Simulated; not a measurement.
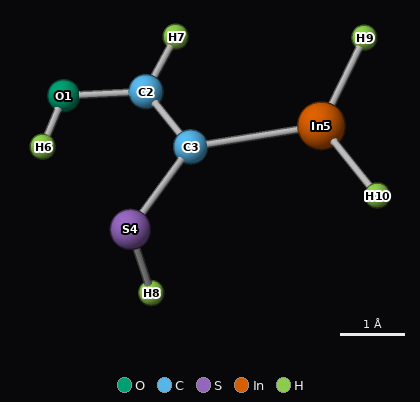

The structure as given in the input (ball-and-stick view, seen at a tilt; atoms are numbered from 1 in the order of the input). Sticks mark near contacts.

# Single-point calculation, with input and output: C₂H₅InOS

System: C₂H₅InOS.
Method: RKS CAM-B3LYP-D4/def2-TZVPP.

The geometry comes from this level: PBE0-D4/def2-TZVP.

**Input**
```yaml
crystal:
  periodic: [false, false, false]
  atoms:
    - {symbol: O, position_ang: [-0.155183, -1.182048, 2.050842]}
    - {symbol: C, position_ang: [-0.300345, -0.169504, 1.200030]}
    - {symbol: C, position_ang: [0.181455, -0.101040, -0.058492]}
    - {symbol: S, position_ang: [1.194985, -1.477267, -0.566871]}
    - {symbol: In, position_ang: [-0.139239, 1.645692, -1.222860]}
    - {symbol: H, position_ang: [0.366450, -1.861492, 1.579955]}
    - {symbol: H, position_ang: [-0.876297, 0.643086, 1.635487]}
    - {symbol: H, position_ang: [0.296198, -2.122892, -1.332128]}
    - {symbol: H, position_ang: [-1.069525, 2.890676, -0.472295]}
    - {symbol: H, position_ang: [0.501481, 1.734789, -2.813668]}
basis:
  gaussian: {orbitals: def2-TZVPP}
hamiltonian: {xc: {name: CAM-B3LYP}, dispersion: d4}
output: {orbitals: {seedname: orbitals}}
```

Run on 4 threads of Intel Xeon @ 2.50GHz, 15 GiB of memory available, shared host.

Command:
```bash
dft run in.yaml --threads 4 --pin off --events-out ev --progress --plain --max-ram 10444MiB
```

**What the program printed**
```
Functional definition: CAM-B3LYP
  name "CAM-B3LYP"
  cite "Yanai, Tew & Handy, Chem. Phys. Lett. 393, 51 (2004) doi:10.1016/j.cplett.2004.06.011"
  cite "Iikura, Tsuneda, Yanai & Hirao, J. Chem. Phys. 115, 3540 (2001) doi:10.1063/1.1383587"
  cite "Becke, Phys. Rev. A 38, 3098 (1988) doi:10.1103/PhysRevA.38.3098"
  cite "Lee, Yang & Parr, Phys. Rev. B 37, 785 (1988) doi:10.1103/PhysRevB.37.785"
  cite "Vosko, Wilk & Nusair, Can. J. Phys. 58, 1200 (1980) doi:10.1139/p80-159"
  parameter alpha = 0.19
  parameter beta = 0.46
  parameter omega = 0.33/bohr
  parameter ac = 0.81
  # Exact exchange under (alpha + beta erf(omega r))/r, Becke's under what is left of 1/r.
  exchange = (1 - alpha - beta)*b88_x + beta*b88_x_sr(omega) + alpha*exact_x + beta*exact_x_lr(omega)
  correlation = (1 - ac)*vwn5_c + ac*lyp_c
1567 factors; their error is unknown
376 factors; integrals over basis functions are off by at most 1.1e-5 eV
mean field evaluation 1: about -20204.4563 eV, gradient 5.3e1 eV
mean field evaluation 2: about -20201.5659 eV, gradient 6.4e1 eV
mean field evaluation 4: about -20210.2366 eV, gradient 1.9e0 eV
mean field evaluation 8: about -20210.2454 eV, gradient 6.0e-2 eV
mean field evaluation 16: about -20210.2851 eV, gradient 1.3e-4 eV
mean field -20210.28513544 eV, -742.7142797040 hartree, gradient 4.5e-5 eV, S^2 0.000000; 0 other end points of the search recorded, 0 dependent functions left out
reference -20210.28528688 eV, -742.7142852696 hartree; 31, 31 occupied and 224, 224 virtual orbitals, 1567 factors
Total energy: -20210.51218812 eV, -742.7226237363 hartree
```

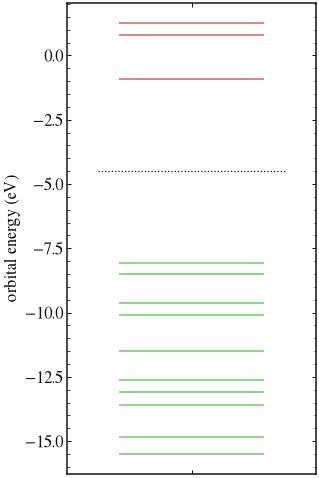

Orbital energies near the frontier; the dotted line parts filled from empty levels, and levels within 0.02 eV of each other stand side by side. Highest filled −8.09 eV, lowest empty −0.92 eV, 7.17 eV apart.

**Key numbers**

```json
{"quantity": "outcome", "value": "converged"}
{"quantity": "total energy", "value": "−20210.5122 eV"}
{"quantity": "mean-field energy", "value": "−20210.2853 eV"}
{"quantity": "dispersion energy", "value": "−0.2269 eV"}
{"quantity": "SCF solution under orbital rotations", "value": "stable"}
{"quantity": "HOMO", "value": "−8.09 eV"}
{"quantity": "LUMO", "value": "−0.92 eV"}
{"quantity": "wall time", "value": "4.6 s (CPU time 16 s)"}
{"quantity": "peak memory", "value": "0.84 GiB"}
```
